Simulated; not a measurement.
# C2H6BN: single points with varied inputs, part 2 of 2

Gaussian basis; the settings change from run to run.

### Step 9. PBE0/pcseg-2

Set apart from the defaults: D3(BJ) dispersion, high accuracy.

Input file in.yaml:

```yaml
crystal:
  periodic: [false, false, false]
  atoms:
    - {symbol: C, position_ang: [-0.871654, 0.715419, -0.584831]}
    - {symbol: C, position_ang: [-0.193874, -0.495063, 0.002501]}
    - {symbol: B, position_ang: [0.728779, -0.451646, 1.264223]}
    - {symbol: N, position_ang: [1.273091, -0.527900, 0.038373]}
    - {symbol: H, position_ang: [-0.847632, 0.709123, -1.680423]}
    - {symbol: H, position_ang: [-1.921734, 0.746365, -0.281041]}
    - {symbol: H, position_ang: [-0.397776, 1.639535, -0.244031]}
    - {symbol: H, position_ang: [-0.661122, -1.438795, -0.287790]}
    - {symbol: H, position_ang: [0.968584, -0.379493, 2.421423]}
    - {symbol: H, position_ang: [2.006439, -0.568748, -0.645405]}
basis:
  gaussian: {orbitals: pcseg-2}
hamiltonian: {xc: {name: PBE0}, dispersion: d3bj}
accuracy: high
output: {forces: true}
```

Run with:

```console
dft run in.yaml --threads 2 --pin off --events-out ev --progress --plain --max-ram 4352MiB
```

Log:

```text
Functional definition: PBE0
  name "PBE0"
  cite "Adamo & Barone, J. Chem. Phys. 110, 6158 (1999) doi:10.1063/1.478522"
  cite "Perdew, Burke & Ernzerhof, Phys. Rev. Lett. 77, 3865 (1996) doi:10.1103/PhysRevLett.77.3865"
  parent pbe
  parameter a = 0.25
  parameter kappa = 0.804
  parameter beta = 0.06672455060314922
  exchange = (1 - a)*pbe_x(kappa = kappa, mu = beta*pi^2/3) + a*exact_x
  correlation = pbe_c(beta = beta)
3692 factors; integrals over basis functions are off by at most 3.4e-9 eV
mean field evaluation 1: about -4323.5166 eV, gradient 6.8e1 eV
mean field evaluation 2: about -4312.9234 eV, gradient 9.3e1 eV
mean field evaluation 4: about -4333.5229 eV, gradient 6.2e0 eV
mean field evaluation 8: about -4333.6046 eV, gradient 3.5e-1 eV
mean field evaluation 16: about -4333.6049 eV, gradient 4.8e-6 eV
mean field -4333.60485623 eV, -159.2570410437 hartree, gradient 4.7e-8 eV, S^2 0.000000; 0 other end points of the search recorded, 0 dependent functions left out
the calculation of the forces begins
reference -4333.60485994 eV, -159.2570411799 hartree; 15, 15 occupied and 189, 189 virtual orbitals, 3692 factors
Total energy: -4333.74012275 eV, -159.2620119964 hartree
Atom 0 at    -0.871654     0.715419    -0.584831 Å, force    -0.019623     0.032049    -0.014309 eV/Å
Atom 1 at    -0.193874    -0.495063     0.002501 Å, force    -0.005548    -0.036324     0.001559 eV/Å
Atom 2 at     0.728779    -0.451646     1.264223 Å, force     0.002936    -0.001241    -0.016964 eV/Å
Atom 3 at     1.273091    -0.527900     0.038373 Å, force     0.027928     0.000840     0.009100 eV/Å
Atom 4 at    -0.847632     0.709123    -1.680423 Å, force     0.000297     0.000177     0.034916 eV/Å
Atom 5 at    -1.921734     0.746365    -0.281041 Å, force     0.033275     0.000055    -0.009315 eV/Å
Atom 6 at    -0.397776     1.639535    -0.244031 Å, force    -0.015876    -0.029268    -0.010236 eV/Å
Atom 7 at    -0.661122    -1.438795    -0.287790 Å, force     0.015700     0.033171     0.010813 eV/Å
Atom 8 at     0.968584    -0.379493     2.421423 Å, force    -0.006426    -0.000258    -0.024874 eV/Å
Atom 9 at     2.006439    -0.568748    -0.645405 Å, force    -0.032662     0.000799     0.019311 eV/Å
Dipole moment:     0.119231    -0.010154    -0.186491 e Å
```

Run time: 25 s. Hardware: 2 threads of Arm Neoverse V1, shared host; peak memory 1.1 GiB.

Largest force 0.040 eV/Å, dipole 1.06 D.

### Step 10. revPBE0/cc-pVDZ

This run has atoms shaken by 0.15 Å, finite nuclei, D4 dispersion.

Input file in.yaml:

```yaml
crystal:
  periodic: [false, false, false]
  atoms:
    - {symbol: C, position_ang: [-1.075923, 0.764874, -0.803366]}
    - {symbol: C, position_ang: [-0.133754, -0.410466, 0.223744]}
    - {symbol: B, position_ang: [0.631818, -0.445602, 1.194048]}
    - {symbol: N, position_ang: [1.261650, -0.316865, -0.126091]}
    - {symbol: H, position_ang: [-0.757068, 0.713726, -1.919366]}
    - {symbol: H, position_ang: [-2.121398, 0.697941, -0.344447]}
    - {symbol: H, position_ang: [-0.564953, 1.650450, -0.171706]}
    - {symbol: H, position_ang: [-0.805781, -1.739273, -0.354079]}
    - {symbol: H, position_ang: [0.649351, -0.533448, 2.561344]}
    - {symbol: H, position_ang: [1.920938, -0.556055, -0.690309]}
basis:
  gaussian: {orbitals: cc-pVDZ, nuclear_model: gaussian}
hamiltonian: {xc: {name: revPBE0}, dispersion: d4}
output: {forces: true}
```

Same command.

Log:

```text
Functional definition: revPBE0
  name "revPBE0"
  cite "Zhang & Yang, Phys. Rev. Lett. 80, 890 (1998) doi:10.1103/PhysRevLett.80.890"
  cite "Adamo & Barone, J. Chem. Phys. 110, 6158 (1999) doi:10.1063/1.478522"
  cite "Perdew, Burke & Ernzerhof, Phys. Rev. Lett. 77, 3865 (1996) doi:10.1103/PhysRevLett.77.3865"
  parameter a = 0.25
  parameter kappa = 1.245
  parameter beta = 0.06672455060314922
  exchange = (1 - a)*pbe_x(kappa = kappa, mu = beta*pi^2/3) + a*exact_x
  correlation = pbe_c(beta = beta)
789 factors; integrals over basis functions are off by at most 1.3e-3 eV
mean field evaluation 1: about -4321.6664 eV, gradient 5.4e1 eV
mean field evaluation 2: about -4307.3618 eV, gradient 9.0e1 eV
mean field evaluation 4: about -4329.1166 eV, gradient 6.7e0 eV
mean field evaluation 8: about -4329.2222 eV, gradient 1.8e-1 eV
mean field evaluation 16: about -4329.2223 eV, gradient 1.2e-5 eV
mean field -4329.22232621 eV, -159.0959860361 hartree, gradient 1.2e-5 eV, S^2 0.000000; 0 other end points of the search recorded, 0 dependent functions left out
the calculation of the forces begins
reference -4329.22235871 eV, -159.0959872303 hartree; 15, 15 occupied and 71, 71 virtual orbitals, 789 factors
Total energy: -4329.62257087 eV, -159.1106947558 hartree
Atom 0 at    -1.075923     0.764874    -0.803366 Å, force     2.503842    -0.087859     4.879854 eV/Å
Atom 1 at    -0.133754    -0.410466     0.223744 Å, force   -13.582073    -1.108603   -20.694845 eV/Å
Atom 2 at     0.631818    -0.445602     1.194048 Å, force    11.557737    -0.409147    14.025627 eV/Å
Atom 3 at     1.261650    -0.316865    -0.126091 Å, force    -6.188045     2.286644     9.172387 eV/Å
Atom 4 at    -0.757068     0.713726    -1.919366 Å, force    -0.936059    -0.140451     2.035297 eV/Å
Atom 5 at    -2.121398     0.697941    -0.344447 Å, force     0.911050     0.023413    -1.624416 eV/Å
Atom 6 at    -0.564953     1.650450    -0.171706 Å, force    -1.201680    -1.058059    -2.213632 eV/Å
Atom 7 at    -0.805781    -1.739273    -0.354079 Å, force     1.407038     2.764556     1.938381 eV/Å
Atom 8 at     0.649351    -0.533448     2.561344 Å, force     0.522274     0.124859    -2.753051 eV/Å
Atom 9 at     1.920938    -0.556055    -0.690309 Å, force     5.005916    -2.395353    -4.765601 eV/Å
Dipole moment:     0.144768     0.058821    -0.182561 e Å
```

It took 1.5 s on 2 threads of Arm Neoverse V1, shared host.

Largest force 24.779 eV/Å, dipole 1.15 D.

### Step 11. All runs side by side

```
             level  charge  multiplicity  geometry  functions  energy (eV)   time
      wB97X/STO-3G       0             1   relaxed         26    -4283.096  1.8 s
      BHLYP/6-31G*       0             3   relaxed         72    -4329.146  2.3 s
      wB97X/STO-3G       0             1   relaxed         26    -4283.096  1.4 s
  revPBE/def2-SVPD       0             1   relaxed        128    -4333.810  1.8 s
B3LYP5/aug-cc-pVDZ       0             1   relaxed        146    -4334.986    4 s
       wB97/6-31G*       0             1    shaken         72    -4330.843  1.1 s
 B3LYP/aug-cc-pVTZ       0             1    shaken        322    -4335.225   18 s
      PBE0/pcseg-2       0             1   relaxed        204    -4333.740   25 s
   revPBE0/cc-pVDZ       0             1    shaken         86    -4329.623  1.5 s
```

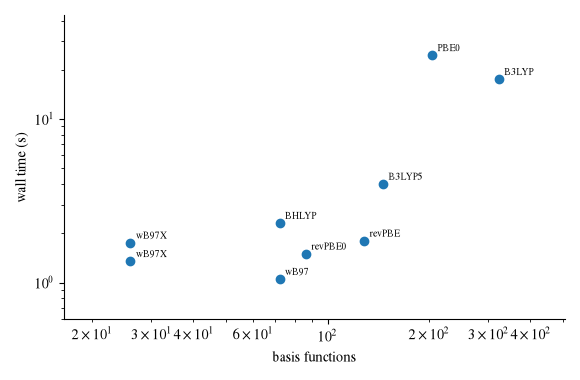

Wall time against the number of basis functions (shared host).

### Step 12. Summary of results

This closing draws on all 2 parts.

| quantity | value |
| --- | --- |
| runs | 9 |
| quickest | wB97/6-31G*, 1.1 s |
| slowest | PBE0/pcseg-2, 25 s |
| spread of total energies, same state and geometry | 51.9 eV |
| dipole, same state and geometry | 1.02 to 1.29 D |

What this shows: PBE0/pcseg-2 took 23 times as long as wB97/6-31G*. The jobs differ in tasks and options as well as level. Total energies at one charge and spin differ by 52 eV between levels, so only differences within one level mean anything. At the PBE0-D4/def2-TZVP geometry and in the same state, runs without warnings or point charges leave forces up to 1.75 eV/Å (wB97X/STO-3G), against 24.8 eV/Å where the atoms were moved. At that geometry and state the dipole changes by 27 % between the lowest and highest value.
